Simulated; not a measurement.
**GeH₄ (singlet): from Hartree-Fock to the top rungs at distance Ge1–H2 = 5.123 Å, 6-31G**

How much of the correlation energy of GeH₄ (singlet) does each wave-function method recover here?

The runs use an electronic-structure code, Gaussian basis; 6-31G, core rule «outside noble gas», up to 14 orbitals frozen.

The runs, in order: UHF; CCSD(T) on RHF; CCSD(T) on UHF; BCCD(T) on RHF; CISD; CCSDT(Q) on RHF; CCSDT(Q) on UHF; CCSDTQ on RHF; CCSDTQ on UHF; CASSCF and MRCISD+Q, 2 electrons in 2 orbitals; CASSCF and NEVPT2, 2 electrons in 2 orbitals; CASSCF and MRCISD+Q, 8 electrons in 8 orbitals; CASSCF and NEVPT2, 8 electrons in 8 orbitals; Full CI.

### 1 The system

The geometry derives from a PBE0/def2-TZVP stationary point (not a proven minimum). One bond is set to the value named and the two fragments are kept rigid. No spin-orbit coupling is included. The filled d shell of Ge may be among the frozen orbitals whatever the setting's name suggests; the logs give the count.

5 atoms, charge 0, spin multiplicity 1.

Atoms are counted from 1 here; the program's logs count them from 0.

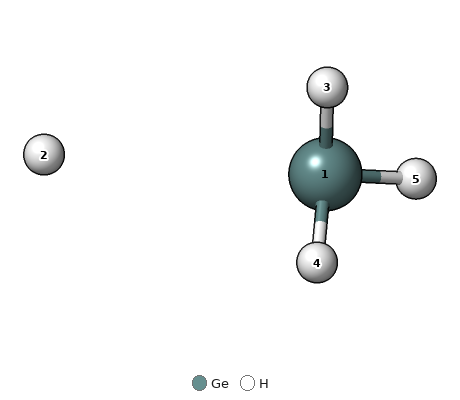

The structure; germanium teal, hydrogen white; atoms are numbered from 1 in the order of the file.

In the tables R marks a restricted determinant and U an unrestricted one; 'pair' is the active space of 2 electrons in 2 orbitals; 'valence' is the active space of 8 electrons in 8 orbitals; energies count from the table's Hartree-Fock row.

### 2 UHF

in.yaml reads:

```yaml
crystal:
  periodic: [false, false, false]
  atoms:
    - {symbol: Ge, position_ang: [-0.027191, -0.027279, -0.027243]}
    - {symbol: H, position_ang: [2.925455, 2.934965, 2.931155]}
    - {symbol: H, position_ang: [-0.915076, -0.911300, 0.858418]}
    - {symbol: H, position_ang: [-0.911016, 0.857234, -0.916467]}
    - {symbol: H, position_ang: [0.860196, -0.914970, -0.909728]}
basis:
  gaussian: {orbitals: 6-31G}
magnetization: {spin_polarized: true, initial_magnetization: 0}
hamiltonian: {xc: hf}
output: {orbitals: {seedname: orbitals}}
```

On the command line:

```bash
> dft run in.yaml --threads 1 --pin off --events-out ev --progress --plain --max-ram 4096MiB --backend cpu
```

Log:

```text
Functional definition: HF
  name "HF"
  cite "Fock, Z. Phys. 61, 126 (1930) doi:10.1007/BF01340294"
  parent pbe
  exchange = exact_x
  correlation = 0
379 factors; integrals over basis functions are off by at most 4.7e-4 eV
mean field evaluation 1: about -56515.4440 eV, gradient 1.2e1 eV
mean field evaluation 2: about -56515.4444 eV, gradient 1.2e1 eV
mean field evaluation 4: about -56518.7977 eV, gradient 4.4e0 eV
mean field evaluation 8: about -56519.1701 eV, gradient 7.0e-2 eV
mean field evaluation 16: about -56519.1702 eV, gradient 3.7e-6 eV
mean field evaluation 32: about -56523.7352 eV, gradient 1.7e-1 eV
mean field -56523.73612561 eV, -2077.2089894518 hartree, gradient 4.8e-6 eV, S^2 1.002917; 2 other end points of the search recorded, 0 dependent functions left out
reference -56523.73612561 eV, -2077.2089894518 hartree; 18, 18 occupied and 19, 19 virtual orbitals, 379 factors
Total energy: -56523.73612561 eV, -2077.2089894518 hartree
```

Wall time 0.76 s (1 thread of AMD EPYC 7R13, shared host).

From the report: ⟨S²⟩ of the determinant 1.003 (pure singlet: 0.00). The determinant is far from a pure spin state, so its energy mixes those of several spin states (harmless only where they are near-degenerate, as at dissociation).

The unrestricted solution breaks the spin symmetry, so the restricted determinant is unstable here.

### 3 CCSD(T) on RHF

Changes to in.yaml since step 2:

```diff
@@ -10,4 +10,3 @@
   gaussian: {orbitals: 6-31G}
-magnetization: {spin_polarized: true, initial_magnetization: 0}
-hamiltonian: {xc: hf}
-output: {orbitals: {seedname: orbitals}}
+magnetization: {spin_polarized: false}
+correlation: {method: ccsd_t, electrons: outside_noble_gas}
```

The command is unchanged.

Log (excerpt; [...] marks lines left out):

```text
Functional definition: HF
  name "HF"
  cite "Fock, Z. Phys. 61, 126 (1930) doi:10.1007/BF01340294"
  parent pbe
[...]
379 factors; integrals over basis functions are off by at most 4.7e-4 eV
[...]
mean field -56519.17018610 eV, -2077.0411942695 hartree, gradient 9.1e-7 eV, S^2 0.000000; 3 other end points of the search recorded, 0 dependent functions left out; unrestricted orbitals would lower it
determinant -56519.17018610 eV, -2077.0411942695 hartree, with singles and doubles -56524.46539700 eV, -2077.2357896808 hartree
determinant -56518.68056822 eV, -2077.0232011446 hartree, with singles and doubles -56524.28734131 eV, -2077.2292462553 hartree
determinant -56516.38295491 eV, -2076.9387654125 hartree, with no singles and doubles
determinant -56519.17018610 eV, -2077.0411942695 hartree, with singles and doubles -56525.40888477 eV, -2077.2704622169 hartree
determinant -56518.68056822 eV, -2077.0232011446 hartree, with singles and doubles -56525.40098242 eV, -2077.2701718110 hartree
[...]
unrestricted determinant -56523.73612561 eV, -2077.2089894518 hartree, S^2 1.0029
14 core orbitals not correlated: weight in the atoms' cores, before any rotation towards them, 0.999 or more for the frozen orbitals, at most 0.001 for the correlated occupied ones
reference -56519.17018610 eV, -2077.0411942695 hartree; 4, 4 occupied and 19, 19 virtual orbitals, 379 factors
second order -4.62912892 eV of doubles, -0.00000000 eV of singles
cycle   1  -3.16898592 eV  change    -1.2e0 eV  update   1.6e-1
[...]
cycle  21  -6.23868832 eV  change    2.4e-7 eV  update   5.1e-8
perturbative correction -0.37198400 eV, -0.0136701599 hartree
WARN: these amplitudes may be one of several solutions (largest doubles amplitude 0.95, level shift 9.81 eV)
Total energy: -56525.78085842 eV, -2077.2841319964 hartree
```

Wall time 1.6 s (1 thread of AMD EPYC 7R13, shared host).

From the report: correlation -6.6107 eV; T1 0.073; largest double amplitude 0.95. The report flags that the cluster equations may have other roots.

### 4 CCSD(T) on UHF

Changes to in.yaml since step 3:

```diff
@@ -10,3 +10,3 @@
   gaussian: {orbitals: 6-31G}
-magnetization: {spin_polarized: false}
+magnetization: {spin_polarized: true, initial_magnetization: 0}
 correlation: {method: ccsd_t, electrons: outside_noble_gas}
```

Same command.

Log (excerpt; [...] marks lines left out):

```text
Functional definition: HF
  name "HF"
  cite "Fock, Z. Phys. 61, 126 (1930) doi:10.1007/BF01340294"
  parent pbe
[...]
379 factors; integrals over basis functions are off by at most 4.7e-4 eV
[...]
mean field -56523.73612561 eV, -2077.2089894518 hartree, gradient 1.3e-6 eV, S^2 1.002917; 7 other end points of the search recorded, 0 dependent functions left out
determinant -56523.73612561 eV, -2077.2089894518 hartree, with singles and doubles -56525.59511023 eV, -2077.2773058763 hartree
determinant -56519.17018610 eV, -2077.0411942695 hartree, with singles and doubles -56524.46992440 eV, -2077.2359560600 hartree
14 core orbitals not correlated: weight in the atoms' cores, before any rotation towards them, 0.998 or more for the frozen orbitals, at most 0.001 for the correlated occupied ones
reference -56523.73612561 eV, -2077.2089894518 hartree; 4, 4 occupied and 19, 19 virtual orbitals, 379 factors
second order -1.33583423 eV of doubles, -0.00000000 eV of singles
cycle   1  -1.86013646 eV  change   -7.0e-2 eV  update   1.0e-2
[...]
cycle  12  -1.86677883 eV  change    1.2e-6 eV  update   5.0e-6
perturbative correction -0.02339792 eV, -0.0008598578 hartree
Total energy: -56525.62630236 eV, -2077.2784521662 hartree
```

Wall time 2 s (1 thread of AMD EPYC 7R13, shared host).

From the report: ⟨S²⟩ of the determinant 1.003 (pure singlet: 0.00); correlation -1.8902 eV; T1 0.008; largest double amplitude 0.04. The determinant is far from a pure spin state, so its energy mixes those of several spin states (harmless only where they are near-degenerate, as at dissociation).

### 5 BCCD(T) on RHF

Changes to in.yaml since step 4:

```diff
@@ -10,3 +10,3 @@
   gaussian: {orbitals: 6-31G}
-magnetization: {spin_polarized: true, initial_magnetization: 0}
-correlation: {method: ccsd_t, electrons: outside_noble_gas}
+magnetization: {spin_polarized: false}
+correlation: {method: bccd_t, electrons: outside_noble_gas}
```

Launched as before.

Log (excerpt; [...] marks lines left out):

```text
Functional definition: HF
  name "HF"
  cite "Fock, Z. Phys. 61, 126 (1930) doi:10.1007/BF01340294"
  parent pbe
[...]
379 factors; integrals over basis functions are off by at most 4.7e-4 eV
[...]
mean field -56519.17018610 eV, -2077.0411942695 hartree, gradient 9.1e-7 eV, S^2 0.000000; 3 other end points of the search recorded, 0 dependent functions left out; unrestricted orbitals would lower it
determinant -56519.17018610 eV, -2077.0411942695 hartree, with singles and doubles -56524.46539700 eV, -2077.2357896808 hartree
determinant -56518.68056822 eV, -2077.0232011446 hartree, with singles and doubles -56524.28734131 eV, -2077.2292462553 hartree
determinant -56516.38295491 eV, -2076.9387654125 hartree, with no singles and doubles
determinant -56519.17018610 eV, -2077.0411942695 hartree, with singles and doubles -56525.40888477 eV, -2077.2704622169 hartree
determinant -56518.68056822 eV, -2077.0232011446 hartree, with singles and doubles -56525.40098242 eV, -2077.2701718110 hartree
[...]
unrestricted determinant -56523.73612561 eV, -2077.2089894518 hartree, S^2 1.0029
14 core orbitals not correlated: weight in the atoms' cores, before any rotation towards them, 0.999 or more for the frozen orbitals, at most 0.001 for the correlated occupied ones
reference -56519.17018610 eV, -2077.0411942695 hartree; 4, 4 occupied and 19, 19 virtual orbitals, 379 factors
second order -4.62912892 eV of doubles, -0.00000000 eV of singles
cycle   1  -6.32179627 eV  change   -8.3e-2 eV  update   1.7e-1
[...]
cycle  13  -6.24566180 eV  change   -3.3e-7 eV  update   6.4e-7
perturbative correction -0.29631011 eV, -0.0108891956 hartree
WARN: these amplitudes may be one of several solutions (largest doubles amplitude 0.92, level shift 9.81 eV)
Total energy: -56525.71215800 eV, -2077.2816073027 hartree
```

Wall time 1.6 s (1 thread of AMD EPYC 7R13, shared host).

From the report: correlation -6.5420 eV; largest double amplitude 0.92. The report flags that the cluster equations may have other roots.

### 6 CISD

Changes to in.yaml since step 5:

```diff
@@ -10,3 +10,2 @@
   gaussian: {orbitals: 6-31G}
-magnetization: {spin_polarized: false}
-correlation: {method: bccd_t, electrons: outside_noble_gas}
+correlation: {active_space: {ras: {orbitals: [4, 0, 19], electrons: 8, max_holes: 2, max_particles: 2}, fixed_orbitals: true}}
```

Same command.

Log:

```text
Functional definition: HF
  name "HF"
  cite "Fock, Z. Phys. 61, 126 (1930) doi:10.1007/BF01340294"
  parent pbe
  exchange = exact_x
  correlation = 0
379 factors; integrals over basis functions are off by at most 4.7e-4 eV
mean field evaluation 1: about -56515.4440 eV, gradient 1.6e1 eV
mean field evaluation 2: about -56515.4444 eV, gradient 1.6e1 eV
mean field evaluation 4: about -56518.7976 eV, gradient 6.3e0 eV
mean field evaluation 8: about -56519.1701 eV, gradient 9.9e-2 eV
mean field evaluation 16: about -56518.6806 eV, gradient 2.3e-2 eV
mean field -56519.17018610 eV, -2077.0411942695 hartree, gradient 9.1e-7 eV, S^2 0.000000; 2 other end points of the search recorded, 0 dependent functions left out
reference -56519.17018610 eV, -2077.0411942695 hartree; 18, 18 occupied and 19, 19 virtual orbitals, 379 factors
state -56524.63891128 eV, -2077.2421662134 hartree
Total energy: -56524.63891128 eV, -2077.2421662134 hartree
```

Wall time 0.55 s (1 thread of AMD EPYC 7R13, shared host).

From the report: 4,171 determinants.

### 7 CCSDT(Q) on RHF

Changes to in.yaml since step 6:

```diff
@@ -10,2 +10,3 @@
   gaussian: {orbitals: 6-31G}
-correlation: {active_space: {ras: {orbitals: [4, 0, 19], electrons: 8, max_holes: 2, max_particles: 2}, fixed_orbitals: true}}
+magnetization: {spin_polarized: false}
+correlation: {method: ccsdt_q, electrons: outside_noble_gas}
```

The command is unchanged.

Log (excerpt; [...] marks lines left out):

```text
Functional definition: HF
  name "HF"
  cite "Fock, Z. Phys. 61, 126 (1930) doi:10.1007/BF01340294"
  parent pbe
[...]
645 factors; integrals over basis functions are off by at most 6.9e-8 eV
[...]
mean field -56519.17047594 eV, -2077.0412049211 hartree, gradient 8.7e-6 eV, S^2 0.000000; 3 other end points of the search recorded, 0 dependent functions left out; unrestricted orbitals would lower it
determinant -56519.17047594 eV, -2077.0412049211 hartree, with singles and doubles -56524.46574368 eV, -2077.2358024213 hartree
determinant -56518.68087608 eV, -2077.0232124583 hartree, with singles and doubles -56524.28769611 eV, -2077.2292592939 hartree
determinant -56516.38327342 eV, -2076.9387771178 hartree, with no singles and doubles
determinant -56519.17047594 eV, -2077.0412049211 hartree, with singles and doubles -56525.40923267 eV, -2077.2704750022 hartree
determinant -56518.68087608 eV, -2077.0232124583 hartree, with singles and doubles -56525.40135874 eV, -2077.2701856405 hartree
[...]
unrestricted determinant -56523.73645520 eV, -2077.2090015640 hartree, S^2 1.0029
14 core orbitals not correlated: weight in the atoms' cores, before any rotation towards them, 0.999 or more for the frozen orbitals, at most 0.001 for the correlated occupied ones
reference -56519.17047594 eV, -2077.0412049211 hartree; 4, 4 occupied and 19, 19 virtual orbitals, 645 factors
second order -4.62925830 eV of doubles, -0.00000000 eV of singles
cycle   1  -3.16904081 eV  change    -1.2e0 eV  update   1.6e-1
[...]
cycle  22  -6.46010968 eV  change    3.0e-7 eV  update   5.9e-8
perturbative correction -0.00777843 eV, -0.0002858521 hartree
WARN: these amplitudes may be one of several solutions (largest doubles amplitude 0.99, level shift 9.81 eV)
Total energy: -56525.63836405 eV, -2077.2788954249 hartree
```

Run time: 3.7 s. Hardware: 1 thread of AMD EPYC 7R13, shared host.

From the report: correlation -6.4679 eV; T1 0.072; largest double amplitude 0.99. The report flags that the cluster equations may have other roots.

### 8 CCSDT(Q) on UHF

Changes to in.yaml since step 7:

```diff
@@ -10,3 +10,3 @@
   gaussian: {orbitals: 6-31G}
-magnetization: {spin_polarized: false}
+magnetization: {spin_polarized: true, initial_magnetization: 0}
 correlation: {method: ccsdt_q, electrons: outside_noble_gas}
```

Same command.

Log (excerpt; [...] marks lines left out):

```text
Functional definition: HF
  name "HF"
  cite "Fock, Z. Phys. 61, 126 (1930) doi:10.1007/BF01340294"
  parent pbe
[...]
645 factors; integrals over basis functions are off by at most 6.9e-8 eV
[...]
mean field -56523.73645520 eV, -2077.2090015640 hartree, gradient 2.5e-6 eV, S^2 1.002916; 7 other end points of the search recorded, 0 dependent functions left out
determinant -56523.73645520 eV, -2077.2090015640 hartree, with singles and doubles -56525.59547603 eV, -2077.2773193193 hartree
determinant -56519.17047594 eV, -2077.0412049211 hartree, with singles and doubles -56524.47028018 eV, -2077.2359691346 hartree
14 core orbitals not correlated: weight in the atoms' cores, before any rotation towards them, 0.998 or more for the frozen orbitals, at most 0.001 for the correlated occupied ones
reference -56523.73645520 eV, -2077.2090015640 hartree; 4, 4 occupied and 19, 19 virtual orbitals, 645 factors
second order -1.33587791 eV of doubles, -0.00000000 eV of singles
cycle   1  -1.68321268 eV  change   -3.5e-1 eV  update   5.1e-2
[...]
cycle  24  -1.89905229 eV  change    3.7e-8 eV  update   1.4e-7
perturbative correction -0.00050187 eV, -0.0000184435 hartree
Total energy: -56525.63600937 eV, -2077.2788088921 hartree
```

It took 6.5 s on 1 thread of AMD EPYC 7R13, shared host.

From the report: ⟨S²⟩ of the determinant 1.003 (pure singlet: 0.00); correlation -1.8996 eV; T1 0.008; largest double amplitude 0.06. The determinant is far from a pure spin state, so its energy mixes those of several spin states (harmless only where they are near-degenerate, as at dissociation).

### 9 CCSDTQ on RHF

Changes to in.yaml since step 8:

```diff
@@ -10,3 +10,3 @@
   gaussian: {orbitals: 6-31G}
-magnetization: {spin_polarized: true, initial_magnetization: 0}
-correlation: {method: ccsdt_q, electrons: outside_noble_gas}
+magnetization: {spin_polarized: false}
+correlation: {method: ccsdtq, electrons: outside_noble_gas}
```

On the command line:

```bash
> dft run in.yaml --threads 2 --pin off --events-out ev --progress --plain --max-ram 24576MiB --backend cuda --devices 0, --max-vram 18GiB
```

Log (excerpt; [...] marks lines left out):

```text
Functional definition: HF
  name "HF"
  cite "Fock, Z. Phys. 61, 126 (1930) doi:10.1007/BF01340294"
  parent pbe
[...]
645 factors; integrals over basis functions are off by at most 6.9e-8 eV
[...]
mean field -56519.17047594 eV, -2077.0412049211 hartree, gradient 8.7e-6 eV, S^2 0.000000; 3 other end points of the search recorded, 0 dependent functions left out; unrestricted orbitals would lower it
determinant -56519.17047594 eV, -2077.0412049211 hartree, with singles and doubles -56524.46573397 eV, -2077.2358020645 hartree
determinant -56518.68087608 eV, -2077.0232124583 hartree, with singles and doubles -56524.28768684 eV, -2077.2292589532 hartree
determinant -56516.38327342 eV, -2076.9387771178 hartree, with no singles and doubles
determinant -56519.17047594 eV, -2077.0412049211 hartree, with singles and doubles -56525.40921159 eV, -2077.2704742275 hartree
determinant -56518.68087608 eV, -2077.0232124583 hartree, with singles and doubles -56525.40132502 eV, -2077.2701844013 hartree
[...]
unrestricted determinant -56523.73645520 eV, -2077.2090015640 hartree, S^2 1.0029
14 core orbitals not correlated: weight in the atoms' cores, before any rotation towards them, 0.999 or more for the frozen orbitals, at most 0.001 for the correlated occupied ones
reference -56519.17047594 eV, -2077.0412049211 hartree; 4, 4 occupied and 19, 19 virtual orbitals, 645 factors
second order -4.62925830 eV of doubles, -0.00000000 eV of singles
cycle   1  -3.16904070 eV  change    -1.2e0 eV  update   1.6e-1
[...]
cycle  22  -6.46484415 eV  change    2.3e-7 eV  update   1.3e-7
WARN: these amplitudes may be one of several solutions (largest doubles amplitude 0.99, level shift 9.81 eV)
Total energy: -56525.63532009 eV, -2077.2787835617 hartree
```

Run time: 8 s. Hardware: 1 × H100 (card shared with other runs) with 2 threads of AMD EPYC 7R13, shared host; peak host memory 0.83 GiB.

From the report: correlation -6.4648 eV; T1 0.072; largest double amplitude 0.99. The report flags that the cluster equations may have other roots.

### 10 CCSDTQ on UHF

Changes to in.yaml since step 9:

```diff
@@ -10,3 +10,3 @@
   gaussian: {orbitals: 6-31G}
-magnetization: {spin_polarized: false}
+magnetization: {spin_polarized: true, initial_magnetization: 0}
 correlation: {method: ccsdtq, electrons: outside_noble_gas}
```

Same command.

Log (excerpt; [...] marks lines left out):

```text
Functional definition: HF
  name "HF"
  cite "Fock, Z. Phys. 61, 126 (1930) doi:10.1007/BF01340294"
  parent pbe
[...]
645 factors; integrals over basis functions are off by at most 6.9e-8 eV
[...]
mean field -56523.73645520 eV, -2077.2090015640 hartree, gradient 2.7e-6 eV, S^2 1.002916; 7 other end points of the search recorded, 0 dependent functions left out
determinant -56523.73645520 eV, -2077.2090015640 hartree, with singles and doubles -56525.59547530 eV, -2077.2773192925 hartree
determinant -56519.17047594 eV, -2077.0412049211 hartree, with singles and doubles -56524.47027362 eV, -2077.2359688933 hartree
14 core orbitals not correlated: weight in the atoms' cores, before any rotation towards them, 0.998 or more for the frozen orbitals, at most 0.001 for the correlated occupied ones
reference -56523.73645520 eV, -2077.2090015640 hartree; 4, 4 occupied and 19, 19 virtual orbitals, 645 factors
second order -1.33587791 eV of doubles, -0.00000000 eV of singles
cycle   1  -1.68321328 eV  change   -3.5e-1 eV  update   5.1e-2
[...]
cycle  25  -1.89986844 eV  change    1.6e-8 eV  update   6.3e-7
WARN: the results are in doubt because among natural orbitals the method converges to other amplitudes
Total energy: -56525.63632364 eV, -2077.2788204413 hartree
In doubt: among natural orbitals the method converges to other amplitudes
```

Wall time 24 s (1 × H100 (card shared with other runs) with 2 threads of AMD EPYC 7R13, shared host); peak host memory 0.82 GiB.

From the report: ⟨S²⟩ of the determinant 1.003 (pure singlet: 0.00); correlation -1.8999 eV; T1 0.008; largest double amplitude 0.16. The determinant is far from a pure spin state, so its energy mixes those of several spin states (harmless only where they are near-degenerate, as at dissociation). Mind the lines of doubt at the end of the log.

### 11 CASSCF and MRCISD+Q, 2 electrons in 2 orbitals

Changes to in.yaml since step 10:

```diff
@@ -10,3 +10,2 @@
   gaussian: {orbitals: 6-31G}
-magnetization: {spin_polarized: true, initial_magnetization: 0}
-correlation: {method: ccsdtq, electrons: outside_noble_gas}
+correlation: {method: fic_mrcisd_q, electrons: outside_noble_gas, active_space: {window: {electrons: 2, orbitals: 2}}}
```

On the command line:

```bash
> dft run in.yaml --threads 1 --pin off --events-out ev --progress --plain --max-ram 4096MiB --backend cpu
```

Log (excerpt; [...] marks lines left out):

```text
Functional definition: HF
  name "HF"
  cite "Fock, Z. Phys. 61, 126 (1930) doi:10.1007/BF01340294"
  parent pbe
[...]
379 factors; integrals over basis functions are off by at most 4.7e-4 eV
[...]
mean field -56519.17018610 eV, -2077.0411942695 hartree, gradient 9.1e-7 eV, S^2 0.000000; 2 other end points of the search recorded, 0 dependent functions left out; unrestricted orbitals would lower it
reference -56519.17018610 eV, -2077.0411942695 hartree; 18, 18 occupied and 19, 19 virtual orbitals, 379 factors
state -56523.71690826 eV, -2077.2082832272 hartree
contracted CI cycle   1: correlation 0.00000000 eV, 0.0000000000 hartree, residual 9.33e0 eV
contracted CI cycle   2: correlation -1.76828656 eV, -0.0649833326 hartree, residual 1.68e0 eV
contracted CI cycle   3: correlation -1.82794258 eV, -0.0671756509 hartree, residual 4.11e-1 eV
contracted CI cycle   4: correlation -1.83076203 eV, -0.0672792635 hartree, residual 7.95e-2 eV
contracted CI cycle   5: correlation -1.83089085 eV, -0.0672839976 hartree, residual 2.14e-2 eV
contracted CI cycle   6: correlation -1.83090091 eV, -0.0672843675 hartree, residual 6.37e-3 eV
contracted CI cycle   7: correlation -1.83090188 eV, -0.0672844031 hartree, residual 2.31e-3 eV
contracted CI cycle   8: correlation -1.83090201 eV, -0.0672844080 hartree, residual 7.83e-4 eV
state -56523.71690826 eV, -2077.2082832272 hartree; corrected -56525.64156931 eV, -2077.2790132162 hartree
Total energy: -56525.64156931 eV, -2077.2790132162 hartree
```

It took 0.76 s on 1 thread of AMD EPYC 7R13, shared host.

From the report: 4 determinants; active occupations 1.04, 0.96.

[end of part 1 of 2]
